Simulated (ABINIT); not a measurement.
# How the form of the self-energy moves the gap of InP (F-43m), part 2 of 2

How much does the gap of InP (F-43m) depend on the approximation to the self-energy?

ABINIT 10.8.3.22 (patched build); LDA and many-body steps on it, plane waves. Known limits of the many-body steps: not at the basis limit; exchange with frozen shells missing; screening runs away on this mesh; no spin-orbit coupling; coarse k mesh.

So far. Step 6 (G0W0, von der Linden-Horsch plasmon pole): Against G0W0 in ABINIT (4×4×4 mesh, 47 bands, screening to 122.5 eV, Godby-Needs plasmon pole), the gap moves by −0.028 eV. Step 7 (G0W0, Engel-Farid plasmon pole): Against G0W0 in ABINIT (4×4×4 mesh, 47 bands, screening to 122.5 eV, Godby-Needs plasmon pole), the gap moves by −0.068 eV.

The database entry behind the starting cell differs from later determinations by our own check (0.1 to 0.3 % short, probably kX units), so it need not match the best structure at ambient conditions.

## Step 8: One-shot SEX

This step: one-shot SEX on LDA, plane waves, norm-conserving pseudopotentials.

Input file run.abi:

```
acell 3*1.0 Angstrom
rprim 
  -0.000000000000 2.930500000000 2.930500000000
  2.930500000000 -0.000000000000 2.930500000000
  2.930500000000 2.930500000000 -0.000000000000
ntypat 2
znucl 49 15
natom 2
typat 1 2
xred 
  0.000000000000 0.000000000000 0.000000000000
  0.250000000000 0.250000000000 0.250000000000
pp_dirpath "pseudos"
pseudos "In.upf, P.upf"
ecut 31
ngkpt 4 4 4
nshiftk 1
shiftk 0 0 0
kptopt 1
chksymbreak 0
istwfk *1
occopt 1
irdwfk 1
optdriver 4
nband 47
gwcalctyp 6
ecutsigx 31
symsigma 1
nkptgw 1
kptgw 
  0.0000000000 0.0000000000 0.0000000000
bdgw 
  7 13
ecuteps 4.5
irdscr 1
indata_prefix "in"
outdata_prefix "out"
tmpdata_prefix "tmp"
```

Command:

```sh
> abinit run.abi > log
```

Numbers of over 12 decimals in the logs are rounded to 6 here.

Log:

```text
.Version 10.8.3.22 of ABINIT. v10.8.2 released Aug 2026.

 Symmetries : space group F-4 3 m (#216); Bravais cF (face-center cubic)
[... echo of the input left out ...]
== DATASET  1 ==================================================================
-   mpi_nproc: 1, omp_nthreads: -1 (-1 if OMP is not activated)

--- !DatasetInfo
iteration_state: {dtset: 1, }
dimensions: {natom: 2, nkpt: 8, mband: 47, nsppol: 1, nspinor: 1, nspden: 1, mpw: 2826, }
cutoff_energies: {ecut:  31.0, pawecutdg:  -1.0, }
[...]
11   8.264 -10.509  -6.421   3.385   1.000   0.000  -3.036   7.473  15.738
       12   8.264 -10.509  -6.421   3.385   1.000   0.000  -3.036   7.473  15.738
       13   8.264 -10.509  -6.421   3.385   1.000   0.000  -3.036   7.473  15.738

== END DATASET(S) ==============================================================
================================================================================

 -outvars: echo values of variables after computation  --------
           etotal      0.0000000000E+00
            nband          47
             nkpt           8
          spgroup         216
 [... the other variables as echoed above ...]

 Calculation completed.
```

It took 2.6 s on 1 MPI rank of Arm Neoverse V1, shared host; peak memory 0.18 GiB.

This step gave:

```yaml
quasiparticle_gap_on_the_points_computed: 0.4570 eV
starting_gap_on_the_mesh: 0.4833 eV
k_of_the_valence_top: 0, 0, 0
k_of_the_conduction_bottom: 0, 0, 0
least_direct_quasiparticle_gap_on_the_computed_points: 0.4570 eV
```

Against G0W0 in ABINIT (4×4×4 mesh, 47 bands, screening to 122.5 eV, Godby-Needs plasmon pole), the gap moves by −0.490 eV.

## Step 9: One-shot COHSEX

This step: one-shot COHSEX on LDA, plane waves, norm-conserving pseudopotentials.

Changes to run.abi since step 8:

```diff
@@ -25,3 +25,3 @@
 nband 47
-gwcalctyp 6
+gwcalctyp 7
 ecutsigx 31
```

Command:

```sh
> abinit run.abi > log
```

Log:

```text
.Version 10.8.3.22 of ABINIT. v10.8.2 released Aug 2026.

 Symmetries : space group F-4 3 m (#216); Bravais cF (face-center cubic)
[... echo of the input left out ...]
== DATASET  1 ==================================================================
-   mpi_nproc: 1, omp_nthreads: -1 (-1 if OMP is not activated)

--- !DatasetInfo
iteration_state: {dtset: 1, }
dimensions: {natom: 2, nkpt: 8, mband: 47, nsppol: 1, nspinor: 1, nspden: 1, mpw: 2826, }
cutoff_energies: {ecut:  31.0, pawecutdg:  -1.0, }
[...]
11   8.264 -10.509  -6.421  -5.188   1.000   0.000 -11.609  -1.099   7.165
       12   8.264 -10.509  -6.421  -5.188   1.000   0.000 -11.609  -1.099   7.165
       13   8.264 -10.509  -6.421  -5.188   1.000   0.000 -11.609  -1.099   7.165

== END DATASET(S) ==============================================================
================================================================================

 -outvars: echo values of variables after computation  --------
           etotal      0.0000000000E+00
            nband          47
             nkpt           8
          spgroup         216
 [... the other variables as echoed above ...]

 Calculation completed.
```

Wall time 2.7 s (1 MPI rank); peak memory 0.18 GiB.

Numbers from this step:

```yaml
quasiparticle_gap_on_the_points_computed: 1.296 eV
starting_gap_on_the_mesh: 0.4833 eV
k_of_the_valence_top: 0, 0, 0
k_of_the_conduction_bottom: 0, 0, 0
least_direct_quasiparticle_gap_on_the_computed_points: 1.296 eV
```

Against G0W0 in ABINIT (4×4×4 mesh, 47 bands, screening to 122.5 eV, Godby-Needs plasmon pole), the gap moves by +0.349 eV.

## Step 10: One-shot Hartree-Fock

This step: one-shot Hartree-Fock on LDA, plane waves, norm-conserving pseudopotentials.

Changes to run.abi since step 9:

```diff
@@ -24,4 +24,4 @@
 optdriver 4
-nband 47
-gwcalctyp 7
+nband 13
+gwcalctyp 5
 ecutsigx 31
@@ -33,4 +33,4 @@
   7 13
-ecuteps 4.5
-irdscr 1
+ixc_sigma 40
+fftgw 31
 indata_prefix "in"
```

Command:

```sh
> abinit run.abi > log
```

Log:

```text
.Version 10.8.3.22 of ABINIT. v10.8.2 released Aug 2026.

 Symmetries : space group F-4 3 m (#216); Bravais cF (face-center cubic)
[... echo of the input left out ...]
== DATASET  1 ==================================================================
-   mpi_nproc: 1, omp_nthreads: -1 (-1 if OMP is not activated)

--- !DatasetInfo
iteration_state: {dtset: 1, }
dimensions: {natom: 2, nkpt: 8, mband: 13, nsppol: 1, nspinor: 1, nspden: 1, mpw: 2826, }
cutoff_energies: {ecut:  31.0, pawecutdg:  -1.0, }
[...]
11   8.264 -10.509  -6.421   0.000   1.000   0.000  -6.421   4.088  12.352
       12   8.264 -10.509  -6.421   0.000   1.000   0.000  -6.421   4.088  12.352
       13   8.264 -10.509  -6.421   0.000   1.000   0.000  -6.421   4.088  12.352

== END DATASET(S) ==============================================================
================================================================================

 -outvars: echo values of variables after computation  --------
           etotal      0.0000000000E+00
            nband          13
             nkpt           8
          spgroup         216
 [... the other variables as echoed above ...]

 Calculation completed.
```

Wall time 2.5 s (1 MPI rank); peak memory 0.16 GiB.

Numbers from this step:

| Item | Value |
| --- | --- |
| quasiparticle gap on the points computed | 6.098 eV |
| starting gap on the mesh | 0.4833 eV |
| k of the valence top | 0, 0, 0 |
| k of the conduction bottom | 0, 0, 0 |
| least direct quasiparticle gap on the computed points | 6.098 eV |

Against G0W0 in ABINIT (4×4×4 mesh, 47 bands, screening to 122.5 eV, Godby-Needs plasmon pole), the gap moves by +5.151 eV.

## Step 11: Side by side

Times are wall times on 1 MPI rank of Arm Neoverse V1, shared host, good to a factor of about two. A run's time includes the screening step that it read.

| run | mesh | bands | screening cutoff (eV) | DFT gap (eV) | gap on the mesh (eV) | direct (eV) | ε∞ used | time |
| --- | --- | --- | --- | --- | --- | --- | --- | --- |
| G0W0, Godby-Needs plasmon pole | 4×4×4 | 47 | 122.5 | 0.483 | 0.947 | 0.947 | 105.04 | 29 s |
| G0W0, Hybertsen-Louie plasmon pole | 4×4×4 | 47 | 122.5 | 0.483 | 0.959 | 0.959 | 105.04 | 30 s |
| G0W0, von der Linden-Horsch plasmon pole | 4×4×4 | 47 | 122.5 | 0.483 | 0.919 | 0.919 | 105.04 | 27 s |
| G0W0, Engel-Farid plasmon pole | 4×4×4 | 47 | 122.5 | 0.483 | 0.879 | 0.879 | 105.04 | 27 s |
| one-shot SEX | 4×4×4 | 47 | 122.5 | 0.483 | 0.457 | 0.457 | 105.04 | 26 s |
| one-shot COHSEX | 4×4×4 | 47 | 122.5 | 0.483 | 1.296 | 1.296 | 105.04 | 26 s |
| one-shot Hartree-Fock | 4×4×4 | - | - | 0.483 | 6.098 | 6.098 | - | 2.5 s |

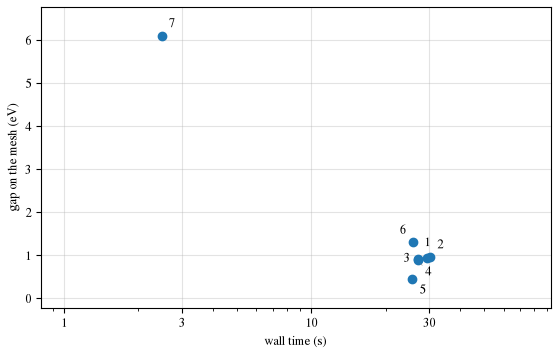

Result against wall time. Points are numbered: 1 G0W0, Godby-Needs plasmon ; 2 G0W0, Hybertsen-Louie plas; 3 G0W0, von der Linden-Horsc; 4 G0W0, Engel-Farid plasmon ; 5 one-shot SEX; 6 one-shot COHSEX; 7 one-shot Hartree-Fock.

## Step 12: Summary of results

```
G0W0, Godby-Needs plasmon pole           : 0.947 eV
G0W0, Hybertsen-Louie plasmon pole       : 0.959 eV
G0W0, von der Linden-Horsch plasmon pole : 0.919 eV
G0W0, Engel-Farid plasmon pole           : 0.879 eV
one-shot SEX                             : 0.457 eV
one-shot COHSEX                          : 1.296 eV
one-shot Hartree-Fock                    : 6.098 eV
known limits                             : not at the basis limit; exchange with frozen shells missing; screening runs away on this mesh; no spin-orbit coupling; coarse k mesh
```

In words: G0W0, Hybertsen-Louie plasmon pole: +0.012 eV against G0W0, Godby-Needs plasmon pole. G0W0, von der Linden-Horsch plasmon pole: −0.028 eV against G0W0, Godby-Needs plasmon pole. G0W0, Engel-Farid plasmon pole: −0.068 eV against G0W0, Godby-Needs plasmon pole. One-shot SEX: −0.490 eV against G0W0, Godby-Needs plasmon pole. One-shot COHSEX: +0.349 eV against G0W0, Godby-Needs plasmon pole. One-shot Hartree-Fock: +5.151 eV against G0W0, Godby-Needs plasmon pole. Bare exchange alone opens the gap to 6.10 eV; against G0W0, correlation takes back 5.15 eV. Static COHSEX lies above G0W0: it lacks the factor Z and overstates the Coulomb hole of the filled states. Bands and cutoff are finite, so the gap is not at the basis limit. The miss can reach some tenths of an eV and take either sign; the mesh is an error of its own. In the G0W0 runs levels were corrected at 1 k point alone, so a gap called «on the mesh» is the least over those, and an edge elsewhere would be missed. The 4×4×4 mesh is coarse for this cell, which bears on the long-range parts of exchange and screening. The norm-conserving file of at least one element keeps a d shell over frozen s and p shells of the same row. Exchange with those shells is missing from the self-energy, an error of 0.3 to 0.9 eV in cases checked, whose sign depends on which edge lies on those atoms. For the LDA start: On this mesh the RPA ε∞ passes 90, more than nearly any semiconductor shows; a coarse mesh does this where one point with a narrow direct gap carries much weight. The screening is then too strong, and the G0W0 gap should not be taken as the material's. The many-body steps are scalar-relativistic: spin-orbit coupling is not in them.

[Paths, hosts, dates, memory and timing lines, banners, echoed tables and standing remarks are left out of the program output.]

[Logs are printed without paths, hosts, clocks, repeated set-up lines and the standing remarks that a program may print on its own settings, such as how far it seeks lower states.]

[Runs of the session that timed out or met a known fault of the program may be left out.]

[Hosts, paths, dates, database ids (printed as entryN), source tags and the programs' standing remarks are cut or masked in the printed files.]

[G0W0 gaps are taken among the corrected bands and points alone; a level outside them can change the order at an edge.]

[Where the unnamed code stands beside ABINIT at settings called matched, ABINIT's density can come from a denser mesh and the files from another edition; pairs whose starting gaps differed by over 0.03 eV were left out, so agreement reads better than it is.]
